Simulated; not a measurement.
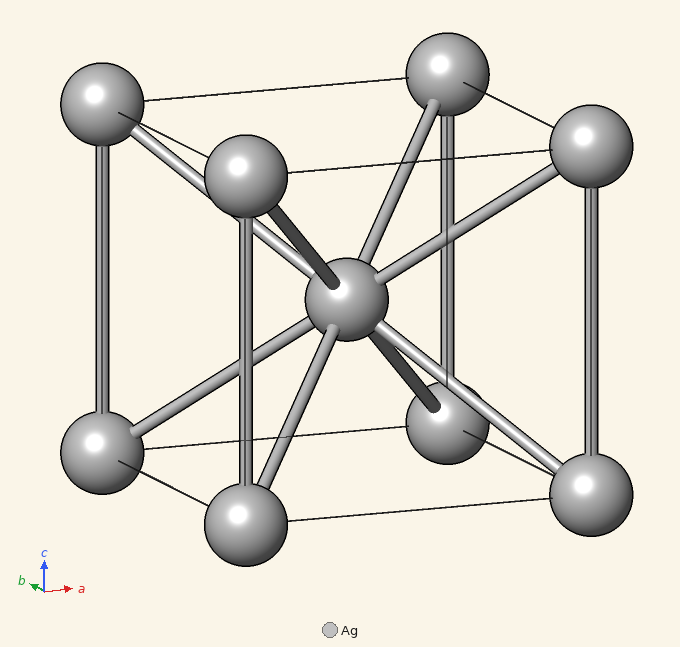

Crystal structure, ball-and-stick style, seen slightly off an axis. The frame is the conventional unit cell; atoms at its boundary are shown with their periodic copies. Cell: a = 3.477 Å, b = 3.477 Å, c = 3.311 Å, α = 90.00°, β = 90.00°, γ = 90.00°.

Give a description of the structure.

The element is silver. The lattice is body-centred tetragonal and the space group I4/mmm (No. 139). The cell holds two atoms. Taking every contact within bonding distance, one finds Ag 10.

Origin of the cell: a structure listed in the Materials Project. The cell was then strained or its atoms displaced on purpose. It went into a calculation with the program.

At this level of theory the cell isn't at rest (stretched, at -9 GPa), so its distances can differ from those at equilibrium, the more so the softer the solid.

Cost: the r2SCAN single point behind this took 51 s on one thread of Intel Xeon at 2.5 GHz (Skylake/Cascade Lake), with a peak memory of 0.53 GiB. The host was shared with other jobs. The program was a development build.
